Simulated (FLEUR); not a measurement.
# EuO: magnetism against the ratio c/a, part 2 of 2

Wanted: the trend of the moments of EuO with the ratio c/a.

FLEUR MaX-R8.1; PBE with U = 6 eV on Eu f; all-electron FLAPW, Dirac cores, scalar-relativistic bands.

So far, largest spin moment in the muffin-tin sphere (μB): step 2 (factor 1, start ferro +) 6.94; step 3 (factor 1, start antiferro q=(0,0,1/2) +-) 6.92.

### 4. Factor 1.1, start ferro +

The farthest finished point is shown in full.

The k list default-1 (kpts.xml, not shown) is a Γ-centred 8×8×8 mesh.

inp.xml reads:

```
<?xml version="1.0" encoding="UTF-8" standalone="no"?>
<fleurInput fleurInputVersion="0.39">
   <comment>
      EuO
   </comment>
   <calculationSetup>
      <cutoffs Kmax="3.9" Gmax="11.7" GmaxXC="11.7" numbands="0"/>
      <scfLoop itmax="110" minDistance="0.0001" maxIterBroyd="15" imix="Anderson" alpha="0.05" precondParam="0.0" spinf="2.0" sdNocoIR="T"/>
      <coreElectrons ctail="T" frcor="F" kcrel="0" coretail_lmax="0"/>
      <xcFunctional name="pbe" relativisticCorrections="F"/>
      <magnetism jspins="2"/>
      <soc l_soc="F" theta="0.0" phi="0.0" spav="F"/>
      <expertModes spex="0" secvar="F"/>
      <geometryOptimization l_f="F" forcealpha="1.0" forcemix="BFGS" epsdisp="0.00001" epsforce="0.00001"/>
      <ldaU l_linMix="F" mixParam="0.05" spinf="1.0"/>
   </calculationSetup>
   <cell>
      <bzIntegration valenceElectrons="23.0" mode="hist" fermiSmearingEnergy="0.00183747">
         <kPointListSelection listName="default-1"/>
         <xi:include xmlns:xi="http://www.w3.org/2001/XInclude" href="kpts.xml"> </xi:include>
      </bzIntegration>
      <xi:include xmlns:xi="http://www.w3.org/2001/XInclude" href="sym.xml"> </xi:include>
      <bulkLattice scale="1.0">
         <bravaisMatrix>
            <row-1>    0.0000000000000000     4.6340962079262065     5.3463092167814663</row-1>
            <row-2>    4.6340962079262065     0.0000000000000000     5.3463092167814663</row-2>
            <row-3>    4.6340962079262065     4.6340962079262065     0.0000000000000000</row-3>
         </bravaisMatrix>
      </bulkLattice>
   </cell>
   <atomSpecies>
      <species name="Europium (7.000" element="Eu" atomicNumber="63">
         <mtSphere radius="2.72" gridPoints="899" logIncrement="0.015"/>
         <atomicCutoffs lmax="10" lnonsphr="8"/>
         <electronConfig flipSpins="F">
            <coreConfig>(1s1/2) (2s1/2) (2p1/2) (2p3/2) (3s1/2) (3p1/2) (3p3/2) (4s1/2) (3d3/2) (3d5/2) (4p1/2) (4p3/2) (4d3/2) (4d5/2)</coreConfig>
            <valenceConfig>(5s1/2) (5p1/2) (5p3/2) (6s1/2) (4f5/2) (4f7/2)</valenceConfig>
            <stateOccupation state="(4f5/2)" spinUp="3.0" spinDown="0.0"/>
            <stateOccupation state="(4f7/2)" spinUp="4.0" spinDown="0.0"/>
         </electronConfig>
         <energyParameters s="6" p="6" d="5" f="4"/>
         <ldaU l="3" U="6.0" J="0.0" l_amf="F"/>
         <lo type="SCLO" l="0" n="5" eDeriv="0"/>
         <lo type="SCLO" l="1" n="5" eDeriv="0"/>
      </species>
      <species name="Oxygen (O)" element="O" atomicNumber="8">
         <mtSphere radius="1.54" gridPoints="509" logIncrement="0.021"/>
         <atomicCutoffs lmax="6" lnonsphr="4"/>
         <electronConfig flipSpins="F">
            <coreConfig>(1s1/2)</coreConfig>
            <valenceConfig>(2s1/2) (2p1/2) (2p3/2)</valenceConfig>
            <stateOccupation state="(2p1/2)" spinUp="0.666667" spinDown="0.666667"/>
            <stateOccupation state="(2p3/2)" spinUp="1.333333" spinDown="1.333333"/>
         </electronConfig>
         <energyParameters s="2" p="2" d="3" f="4"/>
      </species>
   </atomSpecies>
   <atomGroups>
      <atomGroup species="Europium (7.000">
         <relPos label="                   1">.0000000000 .0000000000 .0000000000</relPos>
         <force calculate="T" relaxXYZ="TTT"/>
      </atomGroup>
      <atomGroup species="Oxygen (O)">
         <relPos label="                   2">1.000/2.000 1.000/2.000 1.000/2.000</relPos>
         <force calculate="T" relaxXYZ="TTT"/>
      </atomGroup>
   </atomGroups>
   <output dos="F" band="F" slice="F">
      <bandDOS minEnergy="-.5*Htr" maxEnergy="0.5*Htr" sigma="0.015" storeEVData="T"/>
      <plotting iplot="0" polar="F">
         <plot TwoD="T" vec1="  1.0  0.0  0.0" vec2="  0.0  1.0  0.0" vec3="  0.0  0.0  1.0" zero="  0.0  0.0  0.0" file="plot"/>
      </plotting>
      <moessbauerParams electricFieldGradient="F" isomerShift="F" coreHyperfine="F" valenceHyperfine="F"/>
   </output>
</fleurInput>
```

crystal.txt reads:

```
EuO
&input film=F cartesian=F /
0.00000000000  2.45225810640  2.82914500000
2.45225810640  0.00000000000  2.82914500000
2.45225810640  2.45225810640  0.00000000000
1.8897261246
1.0 1.0 1.0

2
63 0.00000000000  0.00000000000  0.00000000000 : 7.000
8 0.50000000000  0.50000000000  0.50000000000

&kpt div1=8 div2=8 div3=8 gamma=T /
```

The run is started by

```
$ OMP_NUM_THREADS=1 inpgen -f crystal.txt > inpgen.log  # inp.xml is then edited as shown
$ OMP_NUM_THREADS=1 mpirun -n 8 fleur_MPI > fleur.log
```

The program printed:

```text
[banner, memory and clock lines left out]
Welcome to FLEUR        (www.flapw.de)
      MaX-Release 8.1          (www.max-centre.eu)

 ========== k-point set info ==========
 Selected k-point list: default-1
 k-point list type: mesh
 0 x 0 x 0
 Number of k points: 64

 [... set-up left out ...]
 Iteration:     1   Distance:      20.46164807 me/bohr^3
 Iteration:     2   Distance:      16.91387534 me/bohr^3
 Iteration:     3   Distance:       6.73939337 me/bohr^3
 Iteration:     4   Distance:       6.12793466 me/bohr^3
 Iteration:     5   Distance:       4.35019201 me/bohr^3
[...]
[... left out ...]
            <freeEnergy value="-10927.8343715592"/>
            <extrapolationTo0K value="-10927.8343590427"/>
         </totalEnergy>
         [... left out ...]
         <ldaUDensityMatrixConvergence>
            <distance spin="1" distance="0.000001"/>
            <distance spin="2" distance="0.000000"/>
         </ldaUDensityMatrixConvergence>
         <densityConvergence units="me/bohr^3">
            <chargeDensity spin="1" distance="0.0000593418"/>
            <chargeDensity spin="2" distance="0.0000439352"/>
            <overallChargeDensity distance="0.0000718861"/>
            <spinDensity distance="0.0000757356"/>
         </densityConvergence>
      </iteration>
```

It took 21 s on 8 MPI ranks of Arm Neoverse N1, shared host; peak memory 0.42 GiB.

Spin moment in the muffin-tin sphere by atom:

```
atom  spin moment in the muffin-tin sphere (μB)
 Eu1                                       6.93
  O2                                      -0.09
```

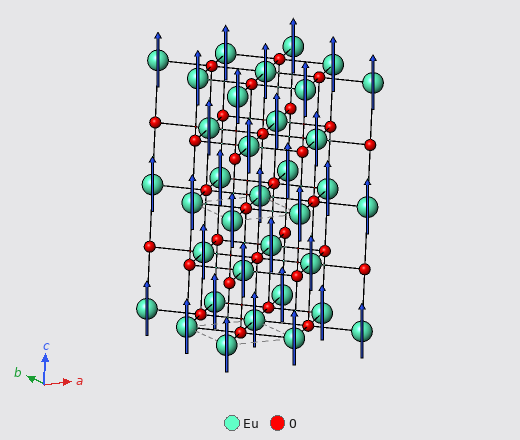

Spin moment in the muffin-tin sphere as arrows, the longest 6.93 μB. Up and down stand for the sign. Arrows give size and sign along the axis of quantisation, drawn up and down the page. 2×2×2 conventional cells are drawn. Some periodic images of atoms are drawn too.

This step gave:

```
free energy                                                       : -297361.5219 eV
program's band gap on this mesh (in a metal only a level spacing) : 0.01201 eV
magnetization                                                     : 7 μB
final state                                                       : ferromagnetic, with opposed induced moments
```

After 18 cycles the largest moment stands at 6.93 μB.

### 5. Factor 1.1, start antiferro q=(0,0,1/2) +-

The k list default-1 (kpts.xml, not shown) is a Γ-centred 8×8×4 mesh.

Changes to inp.xml since step 4:

```diff
@@ -17,3 +17,3 @@
    <cell>
-      <bzIntegration valenceElectrons="23.0" mode="hist" fermiSmearingEnergy="0.00183747">
+      <bzIntegration valenceElectrons="46.0" mode="hist" fermiSmearingEnergy="0.00183747">
          <kPointListSelection listName="default-1"/>
@@ -26,3 +26,3 @@
             <row-2>    4.6340962079262065     0.0000000000000000     5.3463092167814663</row-2>
-            <row-3>    4.6340962079262065     4.6340962079262065     0.0000000000000000</row-3>
+            <row-3>    9.2681924158524129     9.2681924158524129     0.0000000000000000</row-3>
          </bravaisMatrix>
@@ -39,2 +39,16 @@
             <stateOccupation state="(4f7/2)" spinUp="4.0" spinDown="0.0"/>
+         </electronConfig>
+         <energyParameters s="6" p="6" d="5" f="4"/>
+         <ldaU l="3" U="6.0" J="0.0" l_amf="F"/>
+         <lo type="SCLO" l="0" n="5" eDeriv="0"/>
+         <lo type="SCLO" l="1" n="5" eDeriv="0"/>
+      </species>
+      <species name="Europium (-7.000" element="Eu" atomicNumber="63">
+         <mtSphere radius="2.72" gridPoints="899" logIncrement="0.015"/>
+         <atomicCutoffs lmax="10" lnonsphr="8"/>
+         <electronConfig flipSpins="F">
+            <coreConfig>(1s1/2) (2s1/2) (2p1/2) (2p3/2) (3s1/2) (3p1/2) (3p3/2) (4s1/2) (3d3/2) (3d5/2) (4p1/2) (4p3/2) (4d3/2) (4d5/2)</coreConfig>
+            <valenceConfig>(5s1/2) (5p1/2) (5p3/2) (6s1/2) (4f5/2) (4f7/2)</valenceConfig>
+            <stateOccupation state="(4f5/2)" spinUp="0.0" spinDown="3.0"/>
+            <stateOccupation state="(4f7/2)" spinUp="0.0" spinDown="4.0"/>
          </electronConfig>
@@ -62,4 +76,9 @@
       </atomGroup>
+      <atomGroup species="Europium (-7.000">
+         <relPos label="                   2">.0000000000 .0000000000 1.000/2.000</relPos>
+         <force calculate="T" relaxXYZ="TTT"/>
+      </atomGroup>
       <atomGroup species="Oxygen (O)">
-         <relPos label="                   2">1.000/2.000 1.000/2.000 1.000/2.000</relPos>
+         <relPos label="                   3">1.000/2.000 1.000/2.000 1.000/4.000</relPos>
+         <relPos label="                   4">1.000/2.000 1.000/2.000 -1.000/4.000</relPos>
          <force calculate="T" relaxXYZ="TTT"/>
```

crystal.txt reads:

```
EuO
&input film=F cartesian=F /
0.00000000000  2.45225810640  2.82914500000
2.45225810640  0.00000000000  2.82914500000
4.90451621280  4.90451621280  0.00000000000
1.8897261246
1.0 1.0 1.0

4
63 0.00000000000  0.00000000000  0.00000000000 : 7.000
63 0.00000000000  0.00000000000  0.50000000000 : -7.000
8 0.50000000000  0.50000000000  0.25000000000
8 0.50000000000  0.50000000000  0.75000000000

&kpt div1=8 div2=8 div3=4 gamma=T /
```

The program printed:

```text
[banner, memory and clock lines left out]
Welcome to FLEUR        (www.flapw.de)
      MaX-Release 8.1          (www.max-centre.eu)

 ========== k-point set info ==========
 Selected k-point list: default-1
 k-point list type: mesh
 0 x 0 x 0
 Number of k points: 80

 [... set-up left out ...]
 Iteration:     1   Distance:      20.40524185 me/bohr^3
 Iteration:     2   Distance:      16.89807217 me/bohr^3
 Iteration:     3   Distance:       6.77210288 me/bohr^3
 Iteration:     4   Distance:       5.94450148 me/bohr^3
 Iteration:     5   Distance:       4.99912052 me/bohr^3
[...]
[... left out ...]
            <freeEnergy value="-21855.6671358450"/>
            <extrapolationTo0K value="-21855.6671350421"/>
         </totalEnergy>
         [... left out ...]
         <ldaUDensityMatrixConvergence>
            <distance spin="1" distance="0.000001"/>
            <distance spin="2" distance="0.000001"/>
         </ldaUDensityMatrixConvergence>
         <densityConvergence units="me/bohr^3">
            <chargeDensity spin="1" distance="0.0000176479"/>
            <chargeDensity spin="2" distance="0.0000177418"/>
            <overallChargeDensity distance="0.0000275642"/>
            <spinDensity distance="0.0000221957"/>
         </densityConvergence>
      </iteration>
```

Wall time 88 s (8 MPI ranks); peak memory 0.69 GiB; 12 min of CPU time.

This step gave:

```yaml
free_energy: -594723.0001 eV
program_s_band_gap_on_this_mesh_in_a_metal_only_a_level_spacing: 0.6211 eV
magnetization: 0 μB
final_state: antiferromagnetic
largest_moment: 6.916 μB
```

After 19 cycles the largest moment stands at 6.92 μB.

### 6. All points

In all 18 runs were made at the factors 0.9, 0.93, 0.96, 0.98, 1, 1.02, 1.04, 1.07 and 1.1, of which 18 converged. The tables hold the factors at which the parallel start converged, and CPU times count converged runs alone. Differences are of free energies.

Final states:

```
factor on c at fixed volume                                      ferro +  antiferro q=(0,0,1/2) +-  CPU time (s)
                        0.9  ferromagnetic, with opposed induced moments         antiferromagnetic         845.8
                       0.93  ferromagnetic, with opposed induced moments         antiferromagnetic         863.7
                       0.96  ferromagnetic, with opposed induced moments         antiferromagnetic           824
                       0.98  ferromagnetic, with opposed induced moments         antiferromagnetic         848.7
                          1  ferromagnetic, with opposed induced moments         antiferromagnetic         795.6
                       1.02  ferromagnetic, with opposed induced moments         antiferromagnetic         849.3
                       1.04  ferromagnetic, with opposed induced moments         antiferromagnetic         843.4
                       1.07  ferromagnetic, with opposed induced moments         antiferromagnetic         840.2
                        1.1  ferromagnetic, with opposed induced moments         antiferromagnetic         869.7
```

Table of energy over the lowest point, ferro + by factor on c at fixed volume:

```
factor on c at fixed volume  energy over the lowest point, ferro + (meV a primitive cell)
                     0.9000                                                           345
                     0.9300                                                           148
                     0.9600                                                          41.5
                     0.9800                                                          6.93
                     1.0000                                                             0
                     1.0200                                                          4.88
                     1.0400                                                          32.3
                     1.0700                                                           101
                     1.1000                                                           198
```

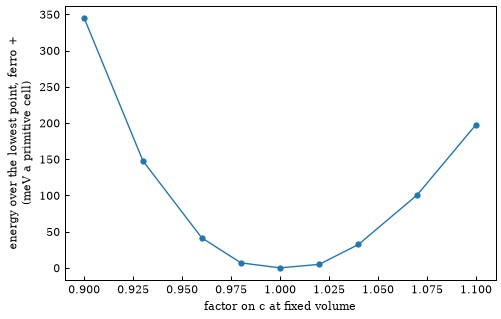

Energy over the lowest point, ferro +, plotted against factor on c at fixed volume.

The largest sphere moment by factor on c at fixed volume:

```
factor on c at fixed volume  ferro + (μB)  antiferro q=(0,0,1/2) +- (μB)
                     0.9000          6.93                           6.91
                     0.9300          6.93                           6.92
                     0.9600          6.94                           6.92
                     0.9800          6.94                           6.92
                     1.0000          6.94                           6.92
                     1.0200          6.94                           6.92
                     1.0400          6.94                           6.92
                     1.0700          6.94                           6.92
                     1.1000          6.93                           6.92
```

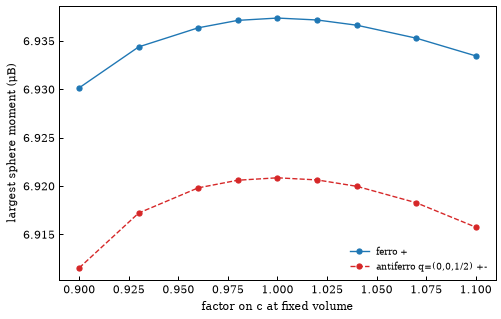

Largest sphere moment, plotted against factor on c at fixed volume.

The net moment, ferro + stays at 7.00 μB a primitive cell for factor on c at fixed volume from 0.9 to 1.1.

Table of energy less that of the parallel start, antiferro q=(0,0,1/2) +- by factor on c at fixed volume:

```
factor on c at fixed volume  energy less that of the parallel start, antiferro q=(0,0,1/2) +- (meV a seeded atom)
                     0.9000                                                                                  24.0
                     0.9300                                                                                  21.0
                     0.9600                                                                                  19.2
                     0.9800                                                                                  18.5
                     1.0000                                                                                  18.3
                     1.0200                                                                                  18.5
                     1.0400                                                                                  19.0
                     1.0700                                                                                  20.2
                     1.1000                                                                                  21.9
```

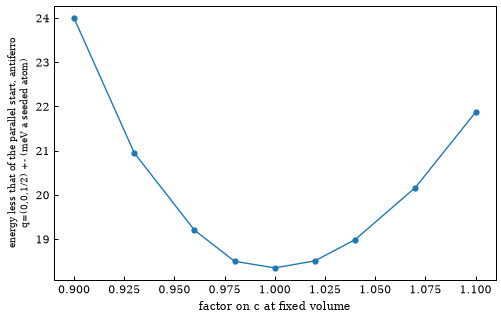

Energy less that of the parallel start, antiferro q=(0,0,1/2) +-, plotted against factor on c at fixed volume.

### 7. What came out

```
largest moment, parallel start                         : 6.93 μB at 0.9, 6.93 μB at 1.1
net moment, parallel start                             : 7.00 to 7 μB a primitive cell
start antiferro q=(0,0,1/2) +- less the parallel start : +24.0 meV at 0.9, +21.9 meV at 1.1, a seeded atom
```

What this shows: The largest moment of the parallel start goes from 6.93 μB at 0.9 to 6.93 μB at 1.1. Its energy is least at 1 of the points run. The start antiferro q=(0,0,1/2) +- lies over the parallel start at every point where both finished. The opposed order is one of several, taken for its small cell; another can lie lower, so the scan does not name the ground state. Atoms were not relaxed at any point. The f shell is half filled, so the spin-only picture is fair.

[Logs and program files are shortened in this print: banners, set-up blocks, solver, clock and traceback lines can be left out without a mark of their own.]

[Logs are printed without paths, hosts, clocks, repeated set-up lines and the standing remarks that a program may print on its own settings, such as how far it seeks lower states.]

[Hosts, paths, dates, database ids (printed as entryN), source tags and the programs' standing remarks are cut or masked in the printed files.]

[Where a cell is said to come from a database of computed structures, the database is the Materials Project.]
